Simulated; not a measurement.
# GaN (F-43m): C_N, q = 0, part 2 of 2

One charge state (0) of a substitutional impurity in GaN (F-43m), run in a cell of 54 host atoms with 1 N taken out and 1 C put in.

Plane-wave PAW DFT, r2SCAN; relaxation and single points of a defect supercell.

So far: Starting point; Relaxation, r2SCAN.

### 3. Levels and charges at this geometry

Level of this step: plane-wave PAW DFT, r2SCAN; single point of a neutral defect supercell on the structure relaxed with r2SCAN; PAW set soft_1.

This run also reports how far each state near the gap is spread, and the spin density at the nuclei.

Input file q0_M1.point/input.yaml:

```yaml
crystal:
  checkpoint: "../q0_M1.relax.run"
  host: checkpoint
basis:
  ecutwfc: 500
  xc_grid: 2
hamiltonian:
  xc: r2scan
  pseudopotentials: { kind: paw, paw: { folder: soft_1 } }
kpoints:
  mp_grid: { grid: [2, 2, 2], shift: [0.5, 0.5, 0.5] }
magnetization:
  spin_polarized: true
  initial_magnetization: 1
  spin_locking: { lock_magnetization: hard }
scf:
  occupations: { method: fermi_dirac, width: 0.01 }
  max_iter: 60
output:
  forces: true
  eigenvalues: true
  charged_corrections:
    epsilon: 6.0
    static_epsilon: 10.56
    defect_position: [0.416667, 0.416667, 0.416667]
  eigenstates: { localisation: true }
  populations: true
  efg: {}
checkpoint:
  read: "../q0_M1.relax.run"
  write: "../q0_M1.point.run"
  compress: false
  write_wavefunctions: false
  write_every: 100000
```

On the command line:

```
$ dft run input.yaml --threads 4 --pin off --max-ram 15073MiB --backend cpu --events-out ev --progress --plain --runs-dir out
```

Numbers of over 12 decimals in the logs are rounded to 6 here.

The program printed:

```text
[...]
crystal.checkpoint: the structure is that of <dir>, a `relax` run, at its step 19: its result, under r2scan at a charge of 0 e; 54 atoms read, 0 with a starting moment; crystal.structure_sha256 for this input is
[...]
Crystal: 54 atoms, lattice volume = 614.353 Å³
Basis set: ecut = 500 eV, 15593 PW (Γ), exchange–correlation on 144×144×144 points (8 copies of the dense FFT grid, shifted against one another)
Bands: 297, of which v1, the nominal top of the filled ones, is band 243 counted from 1 (242 counted from 0)
Symmetry: 1 space group operations
[...]
k-points: 4 of 8 (time reversal used)
[...]
Stability of the state it starts from, as read at its close in the collinear treatment: not read, because the mixer in use, unlike msr1, does not test its closes by its own steps (another_mixer); its run was given moments
Starting moments: Σ|m| = 1 μB on 54 of 54 sites; this step starts from the density that it was given
[...]
SCF iter   1: F=—  HF=-112625.212797 eV  |F-HF|=—  |Δ(HF+E_count)|=         —  Δρ=8.32e-4 (↑8.87e-7 ↓8.32e-4)  dr2=3.90e-3  dr2_τ=3.77e-5  dr2_m=9.75e-4  M=1.000 μB ∫|m|=1.180 μB  β_m=1.20  ethr=8.04e-7  ⟨swp⟩=1.0  Hψ=6608  notcnv=0
[...]
spin=Collinear: Kerker preconditioning applied to the charge; magnetization (m = ρ↑ − ρ↓) channel mixes plain (no charge-response kernel on spin).
SCF iter   2: F=—  HF=-112625.215842 eV  |F-HF|=—  |Δ(HF+E_count)|=   3.05e-3  Δρ=6.82e-4 (↑2.86e-4 ↓6.82e-4)  dr2=5.97e-3  dr2_τ=1.73e-5  dr2_m=2.86e-4  M=1.000 μB ∫|m|=1.183 μB  β_m=1.20  ethr=8.04e-7  ⟨swp⟩=2.5  Hψ=4581  notcnv=0  κ⁻¹=1.0e0(r=1)
[...]
SCF iter  15: F=-112625.215651 eV  HF=-112625.215651 eV  |F-HF|=2.47e-9  |Δ(HF+E_count)|=   1.43e-8  Δρ=7.20e-7 (↑7.20e-7 ↓6.88e-7)  dr2=6.78e-9  dr2_τ=3.82e-11  dr2_m=7.62e-11  M=1.000 μB ∫|m|=1.185 μB  ethr=7.17e-12  ⟨swp⟩=3.2  Hψ=6222  notcnv=0
SCF 1 converged in 15 iterations: F = -112625.215651 eV  dr2 = 6.78e-9
[...]
this state was not tested for a lower state beside it, because the mixer in use, unlike msr1, does not test its closes by its own steps (another_mixer; see scf.mixing.algorithm and scf.lower_state_search)
SCF converged after 15 iterations
Magnetization: 1.0000 μB (243.0000 up, 242.0000 down)
Absolute magnetization: 1.1851 μB (∫|ρ↑−ρ↓|, with the PAW one-centre terms)
[...]
Per-site moments (μB) at R_I (Å): [(1.0915300045076707e-5, 0.803234), (0.00874598, 0.801260), (0.00237938, 0.799239), [... 51 left out ...]
Free energy (F): -112625.215651 eV
[...]
Internal energy: -112625.213935 eV  (E = F + TS)
E sigma→0 (E₀):  -112625.214793 eV
Entropy (-TS):   -0.001716 eV (-0.032 meV/atom)
Fermi energy:    9.669233 (↑ 10.935764, ↓ 9.669233) eV
[...]
--- Forces (eV/Å), atoms counted from 1 ---
  atom   1  Ga    -0.00578630    -0.00587382     0.00399955
  atom   2  N      0.02310863     0.01011027    -0.02867751
  [... 9 atoms left out ...]
  atom  12  N      0.03937668     0.01027147    -0.02358513
  [... 3 atoms left out ...]
  atom  16  N     -0.00171802     0.00034353    -0.02352389
  [... 7 atoms left out ...]
  atom  24  N      0.00399772     0.05127347    -0.04477543
  [... 2 atoms left out ...]
  atom  27  Ga     0.01059899     0.00512657     0.00866167
  atom  28  C      0.15251967     0.02781244    -0.15584450
  atom  29  Ga    -0.12997332    -0.08252308     0.03689735
  [... 2 atoms left out ...]
  atom  32  N      0.03763899    -0.04201608     0.02381144
  atom  33  Ga    -0.12409645     0.05060813     0.10903335
  [... 6 atoms left out ...]
  atom  40  N      0.03764399    -0.03694379    -0.03613923
  [... 4 atoms left out ...]
  atom  45  Ga    -0.01302880    -0.03955324     0.15844564
  [... 9 atoms left out ...]
  max |Σ_I F_I| component: 2.68e-3 eV/Å
--- PAW observables at the nuclei: V_zz in 10²¹ V/m², potentials from the cell's mean, atoms counted from 1 ---
  [... 22 lines on atoms farther from the defect left out ...]
  atom  12  N  V_zz =    +0.169527   η = 0.4713   by run symmetry: allowed
            electrostatic potential = -517.831567 V   contact ρ = 1412.493723 e/Å³   contact ρ_s (e/Å³): all electrons +0.031667, valence +0.085796
  [... 6 lines on atoms farther from the defect left out ...]
  atom  16  N  V_zz =    +0.690091   η = 0.2457   by run symmetry: allowed
[...]
atom  24  N  V_zz =    +0.797796   η = 0.2935   by run symmetry: allowed
[...]
atom  27  Ga V_zz =    -7.320007   η = 0.0244   by run symmetry: allowed
[...]
atom  28  C  V_zz =    -1.892268   η = 0.9239   by run symmetry: allowed
[...]
atom  29  Ga V_zz =    -3.335892   η = 0.6646   by run symmetry: allowed
[...]
atom  32  N  V_zz =    +0.855816   η = 0.2441   by run symmetry: allowed
[...]
atom  33  Ga V_zz =    -2.338085   η = 0.7534   by run symmetry: allowed
[...]
atom  40  N  V_zz =    +0.635464   η = 0.2745   by run symmetry: allowed
[...]
atom  45  Ga V_zz =    -4.457250   η = 0.2802   by run symmetry: allowed
[...]
--- Band table (eV; the first three rows and the last of 8) ---
[...]
[... further k-points left out ...]
--- Löwdin populations: 54 sites ---
  site symbol       q [e]    m [muB]
     0     Ga     12.1629    -0.0006
     1      N      5.8036     0.0116
  [... 9 atoms left out ...]
    11      N      5.7946     0.0473
  [... 3 atoms left out ...]
    15      N      5.7872     0.0775
  [... 7 atoms left out ...]
    23      N      5.7828     0.0888
  [... 2 atoms left out ...]
    26     Ga     12.2270    -0.0167
    27      C      4.8065     0.4082
    28     Ga     12.2181     0.0002
  [... 2 atoms left out ...]
    31      N      5.7833     0.0886
    32     Ga     12.2123     0.0077
  [... 6 atoms left out ...]
    39      N      5.7862     0.0800
  [... 4 atoms left out ...]
    44     Ga     12.2183    -0.0029
  [... 9 atoms left out ...]
  spilling = 0.001621 (of n_electrons = 485.000000)
```

Run time: 4.4 min. Hardware: 4 threads of Arm Neoverse V1, shared host; peak memory 5 GiB.

In the SCF lines HF is the Harris–Foulkes energy and dr2 the Hartree energy of the density residual, in eV; the loop may stop once dr2 is under the threshold and the program's other checks hold. Hψ counts applications of the Hamiltonian.

From eigenstates.tsv, first k-point; energies on the run's zero. The participation number counts the atoms that a state is spread over, of 54; bands count from 0.

```
spin  band  energy (eV)  occupation  participation  largest share on  share
down   235        8.668        1.00           31.3               N44   0.05
down   236        8.805        1.00           30.5               N54   0.06
down   237        8.816        1.00           30.4               N54   0.06
down   238        9.139        1.00           27.9               C28   0.06
down   239        9.165        1.00           28.1               N38   0.05
down   240        9.189        1.00            7.7               C28   0.31
down   241        9.762        0.00            9.9               C28   0.26
down   242        9.891        0.00            8.2               C28   0.29
down   243       12.369        0.00           52.7                N2   0.02
down   244       14.073        0.00           51.6              Ga35   0.03
down   245       14.077        0.00           52.3              Ga17   0.03
  up   237        8.755        1.00           30.6               N18   0.05
  up   238        9.021        1.00           24.9               C28   0.12
  up   239        9.055        1.00           25.9               C28   0.10
  up   240        9.098        1.00            8.1               C28   0.30
  up   241        9.466        1.00           21.3               C28   0.14
  up   242        9.526        1.00           16.2               C28   0.18
  up   243       12.345        0.00           52.8                N2   0.02
  up   244       14.064        0.00           53.0              Ga35   0.02
  up   245       14.069        0.00           50.9              Ga17   0.03
  up   246       14.075        0.00           50.8              Ga41   0.02
  up   247       14.147        0.00           49.5              Ga53   0.03
```

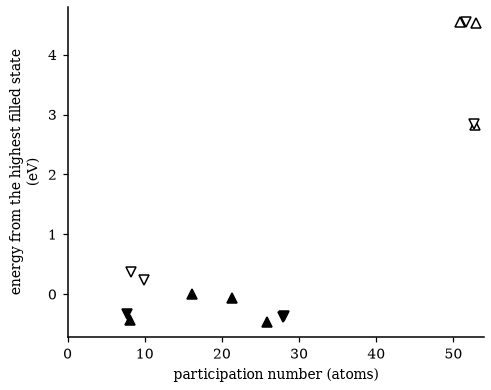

States next to the filling edge at the first k-point: energy against spread. Filled marks are occupied, open marks empty; triangles up and down are the spins.

Valence electrons by atom (Löwdin), nearest atoms first, with the excess over far atoms of the same element, which can also hold differences between inequivalent host sites (the log counts sites from 0):

```
atom  distance from the centre (Å)  electrons  excess
 C28                          0.03      4.806       -
Ga27                          1.95     12.227   0.063
Ga29                          1.96     12.218   0.054
Ga45                          1.96     12.218   0.054
Ga33                          1.96     12.212   0.048
 N24                          3.18      5.783  -0.021
 N32                          3.18      5.783  -0.021
 N12                          3.19      5.795  -0.010
```

The largest moments in the atoms' spheres: C28 0.25, N24 0.07, N32 0.07, N40 0.06, N16 0.06, N44 0.04 μB.

Contact couplings A = (2/3) μ0 ge μB gN μN ρs / (2S h), for each element's most abundant magnetic isotope:

```
atom  isotope  distance from the centre (Å)  contact spin density (e/Å³)  A (MHz)
Ga27     69Ga                          1.95                       -0.613    -97.8
Ga45     69Ga                          1.96                       -0.599    -95.4
Ga29     69Ga                          1.96                       -0.584    -93.1
Ga33     69Ga                          1.96                       -0.576    -91.9
Ga19     69Ga                          4.90                       -0.410    -65.3
 Ga3     69Ga                          4.90                       -0.371    -59.1
 C28      13C                          0.03                        0.254     42.2
 Ga7     69Ga                          4.90                       -0.244    -38.8
Ga41     69Ga                          3.72                       -0.180    -28.7
Ga49     69Ga                          3.73                       -0.162    -25.8
```

From the caveats of place-levels on the r2SCAN run of this state at a 2×2×2 shifted mesh, each cut to its opening words:

- charge 0 (1 μB): flagged: stability check not made

### 4. What came out

- charge: 0
- total moment: 1.00 μB, locked in the input
- energy gained in the first finished relaxation of this state as set up: 1.20 eV, from the randomly displaced start
- largest displacement from the ideal sites: 0.03 Å
- neighbours of C28: Ga 1.93, Ga 1.95, Ga 1.97, Ga 1.98, N 3.18, N 3.18, N 3.18, N 3.18, N 3.18, N 3.19, N 3.19, N 3.21, N 3.21, N 3.21 Å
- move of C28 off its site: 0.03 Å
- states at the filling edge: filled in part
- largest moment in an atom's sphere: 0.25 μB on C28

**Reading.** At charge 0 the cell relaxes by 1.20 eV from its start (a figure that depends in part on that start) in its first finished relaxation; after the last one (r2SCAN) atoms stand up to 0.03 Å from the ideal sites. place-levels (r2SCAN) holds charge 0 at 1 μB, and puts (+1/0) at -0.08 eV (with band filling) and (0/−1) at 0.52 eV above the valence top, with a gap of 2.17 eV. The energy fell by 1.198 eV from the randomly displaced start; against the sites as typed, Ga29 ends farthest off, by 0.03 Å, once the mean shift is taken out. Under r2SCAN at a 2×2×2 shifted mesh, some levels at the filling edge are filled in part, under a smearing of 0.01 eV. Limits: r2SCAN makes the gap too small and tends to spread out bound carriers; force components of up to 0.16 eV/Å remain in a run at the final settings.

[Logs are printed without paths, hosts, clocks, repeated set-up lines and the standing remarks that a program may print on its own settings, such as how far it seeks lower states.]

[Hosts, paths, dates, database ids (printed as entryN), source tags and the programs' standing remarks are cut or masked in the printed files.]

[A defect's name tells the site on which it was built; relaxed atoms can leave that site.]

[For some hosts the program warned that the k-mesh of the response run may be too coarse for force constants and the static dielectric constant; such warnings are not shown here.]
